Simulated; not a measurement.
# AgBr (Fm-3m): thermal expansion from first principles, part 3 of 4

How much does AgBr expand with temperature?

Measurements to reproduce:
- volume expansion coefficient 102.3 1e-6/K near room temperature (given in “Descriptors for thermal expansion in solids”, 2017, arXiv:1701.03966)

DFT LDA, scalar-relativistic, plane waves, PAW.

So far, principal linear expansion coefficients at 298 K (× 1e-6/K): step 5 (the quasi-harmonic study, cutoff 487.2 eV, k-mesh 12×12×12) 41.8. The relaxed cell has a = 5.584 Å (conventional setting).

The database entry behind the starting cell differs from later determinations by our own check (about 0.6 % short of the room-temperature cell), so it need not match the best structure at ambient conditions.

## 6. The quasi-harmonic study, k-mesh 8×8×8, q-mesh 4×4×4

Thermal expansion follows from how the free energy of the vibrations (and of the electrons in a metal) changes with strain, so the program makes strained cells, their phonons and a fit in one run.

Input file input.yaml:

```yaml
crystal:
  lattice:
    - [0.0, 2.7918932098, 2.7918932098]
    - [2.7918932098, 0.0, 2.7918932098]
    - [2.7918932098, 2.7918932098, 0.0]
  atoms:
    - { symbol: Ag, position: [0.0, 0.0, 0.0] }
    - { symbol: Br, position: [0.5, 0.5, 0.5] }
kpoints:
  mp_grid: { grid: [8, 8, 8] }
hamiltonian:
  xc: lda
scf:
  occupations: { method: fixed }
output:
  eigenvalues: true
phonons:
  method: dfpt
  qmesh: [4, 4, 4]
  temperatures: { t_max: 500.0, t_step: 25 }
  thermal_expansion: {}
```

Launch:

```
> dft run input.yaml --threads 8 --pin off --max-ram 16384MiB --backend cpu --events-out ev --progress --plain --runs-dir out
```

Numbers of over 12 decimals in the logs are rounded to 6 here.

Log:

```text
[...]
Crystal: 2 atoms, lattice volume = 43.524 Å³
Basis set: ecut = 487.2 eV, 1067 PW (Γ), exchange–correlation on 60×60×60 points (8 copies of the dense FFT grid, shifted against one another)
Bands: 17, of which v1, the nominal top of the filled ones, is band 13 counted from 1 (12 counted from 0)
Symmetry: 48 space group operations
[...]
k-points: 29 of 512
[...]
SCF iter   1: F=—  HF=-10152.481661 eV  |F-HF|=—  |Δ(HF+E_count)|=         —  Δρ=9.79e-3  dr2=3.35e-2  ethr=1.77e-3  ⟨swp⟩=5.0  Hψ=2064  notcnv=0  defer=54
[...]
SCF iter   8: F=-10152.473311 eV  HF=-10152.473311 eV  |F-HF|=0.00e0  |Δ(HF+E_count)|=  2.00e-11  Δρ=3.77e-8  dr2=3.50e-13  ethr=1.00e-12  ⟨swp⟩=8.0  Hψ=2805  notcnv=0
SCF 1 converged in 8 iterations: F = -10152.473311 eV  dr2 = 3.50e-13
[...]
relax step   1: F+E_penalty+E_count = -10152.47331078 eV  Δ(F+E_penalty+E_count) = +0.000e0 eV  max|allowed force component| = 3.524e-29 eV/Å  Δτ_max = 0.0000 Å  (8 SCF iters, accepted)
SCF converged after 8 iterations
Free energy (F): -10152.473311 eV
[...]
Internal energy: -10152.473311 eV  (E = F + TS)
E sigma→0 (E₀):  -10152.473311 eV
Fermi energy:    9.344674 eV
[...]
--- Stress (GPa, compression-positive) ---
        0.005636       0.000000       0.000000
        0.000000       0.005636       0.000000
        0.000000      -0.000000       0.005636
  P = ⅓ Tr σ = 0.0056 GPa (0.056 kbar)
--- Band table (eV; the first three rows and the last of 29) ---
  k-point 0: bands = [... 9 lower, 6.0979, 7.1020, 7.1020, 7.1020, 9.7273, 19.1841, 19.1841, 19.1841]
  k-point 1: bands = [... 9 lower, 6.1496, 6.6983, 7.6331, 7.6331, 10.6795, 17.7041, 18.7968, 18.7968]
  k-point 2: bands = [... 9 lower, 6.2834, 6.6664, 8.4356, 8.4356, 12.0917, 16.3211, 17.3904, 17.3904]
  k-point 28: bands = [... 9 lower, 6.6521, 6.7049, 6.7049, 7.4819, 13.0767, 16.2901, 16.8690, 16.8690]
── thermal expansion: 3 new cells, 3 in all ──
thermal expansion: relaxation of cell 2
thermal expansion: relaxation of cell 3
── thermal expansion: 2 new cells, 5 in all ──
thermal expansion: relaxation of cell 4
thermal expansion: lower-state search of cell 4
thermal expansion: electrons of cell 4
thermal expansion: phonons of cell 4
thermal expansion: relaxation of cell 5
thermal expansion: electrons of cell 1
thermal expansion: electrons of cell 2
thermal expansion: electrons of cell 3
thermal expansion: electrons of cell 5
thermal expansion: phonons of cell 5
── thermal expansion: 5 new cells, 10 in all ──
thermal expansion: relaxation of cell 6
thermal expansion: relaxation of cell 7
thermal expansion: relaxation of cell 8
thermal expansion: relaxation of cell 9
thermal expansion: relaxation of cell 10
thermal expansion: electrons of cell 6
thermal expansion: electrons of cell 7
thermal expansion: electrons of cell 8
thermal expansion: electrons of cell 9
thermal expansion: electrons of cell 10
thermal expansion: phonons of cell 6
thermal expansion: phonons of cell 7
── thermal expansion: 1 new cells, 11 in all ──
thermal expansion: relaxation of cell 11
thermal expansion: electrons of cell 11
thermal expansion: phonons of cell 11
WARN: thermal expansion: vibrations_at_or_below_zero in the phonons of 1 cell: 7
--- Relaxed structure (1 steps of the walk, 1 accepted, 0 SCFs on fresh bases) ---
  F+E_penalty+E_count = -10152.47331078 eV   max|allowed force component| = 3.524e-29 eV/Å
  atoms:
    - { symbol: Ag, position: [0.0, 0.0, 0.0] }
    - { symbol: Br, position: [0.500000, 0.500000, 0.500000] }
--- Thermal expansion: 11 cells in 4 rounds, 0 GPa ---
  no lower state was reached at cell 4
  without vibrations: a 3.94845, b 3.94845, c 3.94845 Å, V 43.5278 Å³, B 63.31 GPa
  at 0 K: a 3.95487, b 3.95487, c 3.95487 Å, V 43.7403 Å³, B 61.90 GPa
  zero-point expansion: a +0.163, b +0.163, c +0.163, V +0.488 %
[...]
0.00    3.95487    3.95487    3.95487    43.7403 |    0.00    0.00    0.00    0.00 |   72.06 |     0.000     0.000 |    61.90    61.90
    50.00    3.95606    3.95606    3.95606    43.7798 |   14.85   14.85   14.85   44.55 |   83.01 |    31.777    31.617 |    61.09    61.40
   100.00    3.95995    3.95995    3.95995    43.9090 |   22.91   22.91   22.91   68.72 |   89.38 |    44.510    43.774 |    58.90    59.88
   150.00    3.96487    3.96487    3.96487    44.0729 |   26.54   26.54   26.54   79.62 |   94.79 |    48.455    47.039 |    56.11    57.80
   200.00    3.97044    3.97044    3.97044    44.2591 |   29.71   29.71   29.71   89.14 |  100.64 |    50.517    48.283 |    52.74    55.18
   250.00    3.97671    3.97671    3.97671    44.4690 |   33.55   33.55   33.55  100.65 |  107.62 |    52.178    48.875 |    48.70    51.99
   298.15    3.98360    3.98360    3.98360    44.7006 |   38.71   38.71   38.71  116.14 |       - |    53.957    49.192 |    44.02    48.28
   325.00    3.98795    3.98795    3.98795    44.8471 |   42.70   42.70   42.70  128.10 |  122.06 |    55.215    49.312 |    40.99    45.89
   375.00    3.99752    3.99752    3.99752    45.1705 |   54.34   54.34   54.34  163.02 |  136.79 |    58.752    49.473 |    34.23    40.65
   425.00    4.01061    4.01061    4.01061    45.6158 |   80.95   80.95   80.95  242.84 |  161.39 |    66.876    49.586 |    25.11    33.87
   475.00  the crystal is at rest outside the cells, by 0.43 of their extents: ask for lower temperatures in a new run
   500.00  the crystal comes to no rest above 475 K within reach of its cells
[...]
vibrations' free energy: its fit passes through its cells
[...]
free energies summed between the sampled wave vectors
[...]
band gaps on the cells' k-points are 0.375 to 0.394 eV
  vibrations_at_or_below_zero in the phonons of 1 cell: 7
```

It took 3.5 min on 8 threads of Intel Xeon 6975P-C (Granite Rapids), shared host; peak memory 1.3 GiB; 25 min of CPU time.

This step gave:

| Item | Value |
| --- | --- |
| pressure | 0.005636 GPa |
| gap on the k-mesh | 0.3826 eV |
| volume expansion coefficient at 298 K | 116.1 1e-6/K |
| C_P at 298 K | 26.98 J/mol-atom/K |
| entropy at 298 K | 52.00 J/mol-atom/K |
| isothermal bulk modulus at 298 K | 44.02 GPa |
| Grüneisen parameter at 298 K | 2.798 |
| principal linear expansion coefficients at 298 K | 38.71, 38.71, 38.71 1e-6/K |

Strained cells of the study; zero-point energy where phonons were solved; the pressures are stresses at a fixed cutoff and can carry an offset from the finite basis. Expansion cells, by row:

```
cell  |a| (Å)  |b| (Å)  |c| (Å)  V (Å³/atom)  E - E_lowest (meV/atom)  pressure, compression positive (GPa)  gap (eV)  zero-point energy (meV/atom)
   1    3.948    3.948    3.948        21.76                        0                                -0.015    0.3826                             -
   2     3.98     3.98     3.98        22.29                    2.376                                -1.436    0.3773                             -
   3    3.917    3.917    3.917        21.25                     2.54                                 1.597    0.3913                             -
   4    3.949    3.949    3.949        21.77                    0.001                                 -0.04    0.3825                         15.67
   5    3.969    3.969    3.969         22.1                    0.991                                -0.949    0.3788                         15.05
   6    3.998    3.998    3.998         22.6                    5.803                                 -2.17    0.3757                         14.11
   7    4.023    4.023    4.023        23.02                    12.72                                -3.081    0.3751                         13.29
   8     3.91     3.91     3.91        21.13                    3.898                                 2.006    0.3938                             -
   9    3.929    3.929    3.929        21.45                    0.941                                 0.943    0.3875                             -
  10    4.055    4.055    4.055        23.58                    25.22                                -4.118    0.3769                             -
  11    4.011    4.011    4.011        22.81                    8.946                                -2.638    0.3751                         13.71
```

Quasi-harmonic; a, b, c are the run's own cell vectors. Expansion, by row:

```csv
T (K),a (Å),b (Å),c (Å),alpha (deg),beta (deg),gamma (deg),cell volume (Å³/cell),alpha_a (1e-6/K),alpha_b (1e-6/K),alpha_c (1e-6/K),alpha_V (1e-6/K),C_P (J/mol-atom/K),C_V (J/mol-atom/K),S (J/mol-atom/K),B_T (GPa),B_S (GPa),Grueneisen,extrapolation,fit error (1e-6/K)
0,3.955,3.955,3.955,60,60,60,43.74,0,0,0,0,0,0,0,61.9,61.9,-,0,0
25,3.955,3.955,3.955,60,60,60,43.75,5.42,5.42,5.42,16.27,7.325,7.319,3.574,61.79,61.84,1.809,0,0.26
50,3.956,3.956,3.956,60,60,60,43.78,14.85,14.85,14.85,44.55,15.89,15.81,11.56,61.09,61.4,2.269,0,0.25
75,3.958,3.958,3.958,60,60,60,43.84,20.01,20.01,20.01,60.02,20.14,19.93,18.92,60.08,60.72,2.389,0,0.84
100,3.96,3.96,3.96,60,60,60,43.91,22.91,22.91,22.91,68.72,22.25,21.89,25.03,58.9,59.88,2.445,0,1.34
125,3.962,3.962,3.962,60,60,60,43.99,24.9,24.9,24.9,74.69,23.45,22.92,30.14,57.57,58.91,2.485,0,1.68
150,3.965,3.965,3.965,60,60,60,44.07,26.54,26.54,26.54,79.62,24.23,23.52,34.49,56.11,57.8,2.521,0,1.82
175,3.968,3.968,3.968,60,60,60,44.16,28.1,28.1,28.1,84.29,24.8,23.89,38.27,54.5,56.56,2.557,0,1.7
200,3.97,3.97,3.97,60,60,60,44.26,29.71,29.71,29.71,89.14,25.26,24.14,41.61,52.74,55.18,2.595,0,1.29
225,3.973,3.973,3.973,60,60,60,44.36,31.5,31.5,31.5,94.5,25.68,24.31,44.61,50.81,53.66,2.638,0,0.48
250,3.977,3.977,3.977,60,60,60,44.47,33.55,33.55,33.55,100.7,26.09,24.44,47.33,48.7,51.99,2.686,0,1.18
275,3.98,3.98,3.98,60,60,60,44.59,35.98,35.98,35.98,108,26.52,24.53,49.84,46.38,50.15,2.74,0,3.35
298.1,3.984,3.984,3.984,60,60,60,44.7,38.71,38.71,38.71,116.1,26.98,24.6,52,44.02,48.28,2.798,0,6.15
300,3.984,3.984,3.984,60,60,60,44.71,38.96,38.96,38.96,116.9,27.02,24.6,52.17,43.82,48.13,2.803,0,6.4
325,3.988,3.988,3.988,60,60,60,44.85,42.7,42.7,42.7,128.1,27.61,24.66,54.35,40.99,45.89,2.876,0,10.26
350,3.992,3.992,3.992,60,60,60,45,47.6,47.6,47.6,142.8,28.36,24.7,56.43,37.82,43.42,2.962,0,13.64
375,3.998,3.998,3.998,60,60,60,45.17,54.34,54.34,54.34,163,29.38,24.74,58.42,34.23,40.65,3.068,0,10.03
400,4.003,4.003,4.003,60,60,60,45.37,64.31,64.31,64.31,192.9,30.89,24.77,60.36,30.08,37.51,3.201,0,39.13
425,4.011,4.011,4.011,60,60,60,45.62,80.95,80.95,80.95,242.8,33.44,24.79,62.3,25.11,33.87,3.379,0,489.1
450,4.02,4.02,4.02,60,60,60,45.95,116.3,116.3,116.3,348.8,39,24.82,64.34,18.73,29.43,3.642,0.16,567211
```

Table of expansion coefficient by temperature; values in 1e-6/K:

```csv
temperature (K),volume,principal 1
0,0,0
25,16.3,5.42
50,44.5,14.8
75,60.0,20.0
100,68.7,22.9
125,74.7,24.9
150,79.6,26.5
175,84.3,28.1
200,89.1,29.7
225,94.5,31.5
250,101,33.5
275,108,36.0
298,116,38.7
300,117,39.0
325,128,42.7
350,143,47.6
375,163,54.3
400,193,64.3
425,243,81.0
450,349,116
```

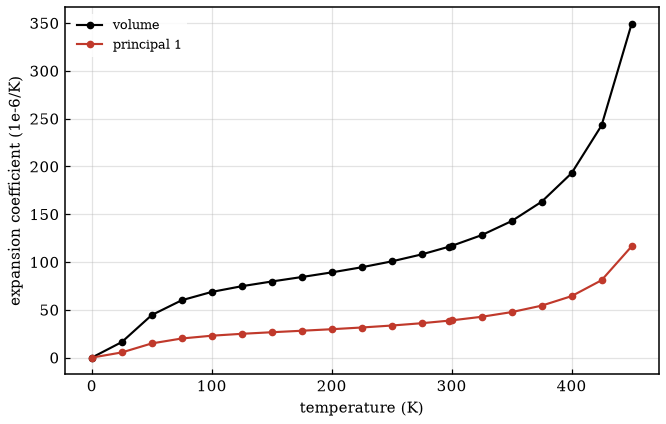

Expansion coefficient against temperature.

Changing the q-mesh (2×2×2 → 4×4×4) and the k-mesh (12×12×12 → 8×8×8) takes the volume expansion at 298 K from 125 to 116 × 10⁻⁶/K and B_T from 41.2 to 44.0 GPa.

## 7. Relaxing at another setting

The functional, the potentials or the cutoff change, so the crystal is relaxed again at the new setting.

input.yaml, the sections that differ from step 6:

```yaml
kpoints:
  mp_grid: { grid: [12, 12, 12] }
output:
  forces: true
  stress: true
  eigenvalues: true
basis:
  ecutwfc: 320.0
relax:
  adjacent_minimum: "off"
  f_tol: 0.001
  max_steps: 60
  cell: { stress_tol: 0.01 }
# crystal, hamiltonian, scf: as in step 6
# phonons: removed
```

Log:

```text
Warning: basis.ecutwfc = 320 eV is below the records' recommended 420 eV, and the density's cutoff is lower with it unless basis.ecutrho_ratio is high enough to keep the records' density cutoff: compare with a run at a higher cutoff
[...]
Crystal: 2 atoms, lattice volume = 43.524 Å³
Basis set: ecut = 320 eV, 537 PW (Γ)
[...]
k-point 71: bands = [... 9 lower, 6.6450, 6.6999, 6.6999, 7.4774, 13.0769, 16.2966, 16.8701, 16.8701]
--- Relaxed structure (1 steps of the walk, 1 accepted, 1 SCFs on fresh bases) ---
[...]
cell:  # Å, volume = 43.5238 Å³
    - [0.0, 2.7918932098, 2.7918932098]
    - [2.7918932098, 0.0, 2.7918932098]
    - [2.7918932098, 2.7918932098, 0.0]
  atoms:
    - { symbol: Ag, position: [0.0, 0.0, 0.0] }
    - { symbol: Br, position: [0.500000, 0.500000, 0.500000] }
[key lines of the parts left out:]
SCF converged after 6 iterations
Free energy (F): -10152.425107 eV
Fermi energy:    9.339169 eV
P = ⅓ Tr σ = -0.0051 GPa (-0.051 kbar)
```

It took 0.5 s on 8 threads; peak memory 0.39 GiB; 2.3 s of CPU time.

Little changed from the start: no atom moved by 0.005 Å and no cell edge by 0.1 %.

This step gave:

* pressure: -0.005123 GPa
* gap on the k-mesh: 0.3937 eV

The residual pressure is -0.0051 GPa, small enough for phonons.

## 8. The quasi-harmonic study, cutoff 320 eV, q-mesh 4×4×4

The study relaxes the crystal at several strains, solves the phonons on some of them and minimises the free energy at each temperature (static energy, vibrations, the electrons in a metal, and PV under a set pressure); the q-mesh sets how far the force constants reach.

input.yaml, the sections that differ from step 7:

```yaml
output:
  eigenvalues: true
phonons:
  method: dfpt
  qmesh: [4, 4, 4]
  temperatures: { t_max: 500.0, t_step: 25 }
  thermal_expansion: {}
# crystal, kpoints, hamiltonian, scf, basis: as in step 7
# relax: removed
```

Log:

```text
[...]
Warning: basis.ecutrho_ratio = 4 (ecutrho = 1280 eV) is below the records' recommended 1680 eV
[...]
Crystal: 2 atoms, lattice volume = 43.524 Å³
Basis set: ecut = 320 eV, 537 PW (Γ), exchange–correlation on 48×48×48 points (8 copies of the dense FFT grid, shifted against one another)
[...]
vibrations_at_or_below_zero in the phonons of 1 cell: 11
[key lines of the parts left out:]
SCF converged after 7 iterations
Free energy (F): -10152.425102 eV
Fermi energy:    9.339169 eV
P = ⅓ Tr σ = -0.0052 GPa (-0.052 kbar)
band gaps on the cells' k-points are 0.384 to 0.405 eV
```

Run time: 6.4 min. Hardware: 8 threads; peak memory 2.4 GiB.

Strained cells of the study; zero-point energy where phonons were solved; the pressures are stresses at a fixed cutoff and can carry an offset from the finite basis. Expansion cells, by row:

```
cell  |a| (Å)  |b| (Å)  |c| (Å)  V (Å³/atom)  E - E_lowest (meV/atom)  pressure, compression positive (GPa)  gap (eV)  zero-point energy (meV/atom)
   1    3.948    3.948    3.948        21.76                    0.005                                 -2.19    0.3937                             -
   2     3.98     3.98     3.98        22.29                     2.28                                -3.553    0.3862                             -
   3    3.917    3.917    3.917        21.25                    2.274                                -0.609    0.4022                             -
   4    3.948    3.948    3.948        21.76                        0                                -2.189    0.3937                         15.76
   5    3.968    3.968    3.968        22.09                    0.844                                -3.061    0.3904                         15.15
   6    3.997    3.997    3.997        22.57                    5.447                                -4.209    0.3846                         14.25
   7    4.021    4.021    4.021        22.99                    12.08                                -5.073    0.3836                         13.47
   8    3.909    3.909    3.909        21.12                    3.946                                -0.199    0.4049                             -
   9    3.929    3.929    3.929        21.44                    1.069                                -1.243    0.3987                             -
  10    4.053    4.053    4.053        23.54                    24.39                                -6.074    0.3851                             -
  11    4.034    4.034    4.034        23.21                     16.7                                -5.504    0.3839                         13.04
  12    4.028    4.028    4.028         23.1                     14.3                                -5.291    0.3837                         13.26
```

Changing the k-mesh (8×8×8 → 12×12×12) and the cutoff (487.2 → 320 eV) takes the volume expansion at 298 K from 116 to 105 × 10⁻⁶/K and B_T from 44.0 to 46.2 GPa.

## 9. Phonons on strained cells, cutoff 487.2 eV, k-mesh 12×12×12

The study relaxes the crystal at several strains, solves the phonons on some of them and minimises the free energy at each temperature (static energy, vibrations, the electrons in a metal, and PV under a set pressure); the q-mesh sets how far the force constants reach.

input.yaml: that of step 8 with these lines changed.

```diff
@@ -16,6 +16,4 @@
   eigenvalues: true
-basis:
-  ecutwfc: 320.0
 phonons:
-  method: dfpt
+  method: fd
   qmesh: [4, 4, 4]
```

Log:

```text
[...]
Crystal: 2 atoms, lattice volume = 43.524 Å³
Basis set: ecut = 487.2 eV, 1067 PW (Γ)
Bands: 17, of which v1, the nominal top of the filled ones, is band 13 counted from 1 (12 counted from 0)
Symmetry: 48 space group operations
[...]
k-points: 72 of 1728
[...]
475.00  the crystal comes to no rest above 450 K within reach of its cells
   500.00  the crystal comes to no rest above 450 K within reach of its cells
[...]
vibrations' free energy: its fit passes through its cells
[...]
free energies summed between the sampled wave vectors
[...]
band gaps on the cells' k-points are 0.375 to 0.394 eV
  vibrations_at_or_below_zero in the phonons of 1 cell: 11
[key lines of the parts left out:]
SCF converged after 8 iterations
Free energy (F): -10152.473551 eV
Fermi energy:    9.344432 eV
P = ⅓ Tr σ = 0.0012 GPa (0.012 kbar)
```

It took 14 min on 8 threads; peak memory 2.8 GiB.

Strained cells of the study; zero-point energy where phonons were solved; the pressures are stresses at a fixed cutoff and can carry an offset from the finite basis. Expansion cells, by row:

| cell | \|a\| (Å) | \|b\| (Å) | \|c\| (Å) | V (Å³/atom) | E - E_lowest (meV/atom) | pressure, compression positive (GPa) | gap (eV) | zero-point energy (meV/atom) |
| --- | --- | --- | --- | --- | --- | --- | --- | --- |
| 1 | 3.948 | 3.948 | 3.948 | 21.76 | 0 | -0.019 | 0.3828 | - |
| 2 | 3.98 | 3.98 | 3.98 | 22.29 | 2.389 | -1.44 | 0.3774 | - |
| 3 | 3.917 | 3.917 | 3.917 | 21.25 | 2.526 | 1.592 | 0.3914 | - |
| 4 | 3.949 | 3.949 | 3.949 | 21.77 | 0.001 | -0.04 | 0.3827 | 15.68 |
| 5 | 3.969 | 3.969 | 3.969 | 22.1 | 0.987 | -0.949 | 0.379 | 15.06 |
| 6 | 3.998 | 3.998 | 3.998 | 22.59 | 5.775 | -2.165 | 0.3758 | 14.12 |
| 7 | 4.023 | 4.023 | 4.023 | 23.01 | 12.66 | -3.075 | 0.3752 | 13.32 |
| 8 | 3.91 | 3.91 | 3.91 | 21.13 | 3.895 | 2.005 | 0.394 | - |
| 9 | 3.929 | 3.929 | 3.929 | 21.45 | 0.939 | 0.943 | 0.3877 | - |
| 10 | 4.055 | 4.055 | 4.055 | 23.57 | 25.13 | -4.112 | 0.377 | - |
| 11 | 4.044 | 4.044 | 4.044 | 23.39 | 20.62 | -3.789 | 0.3761 | 12.57 |

Changing the cutoff (320 → 487.2 eV) and the phonon method (dfpt → fd) takes the volume expansion at 298 K from 105 to 116 × 10⁻⁶/K and B_T from 46.2 to 43.6 GPa.

(Part 3 of 4 ends here.)

[Logs are printed without paths, hosts, clocks, repeated set-up lines and the standing remarks that a program may print on its own settings, such as how far it seeks lower states.]

[Hosts, paths, dates, database ids (printed as entryN), source tags and the programs' standing remarks are cut or masked in the printed files.]

[A step with changed settings may run another functional than the one named; its input shows which.]
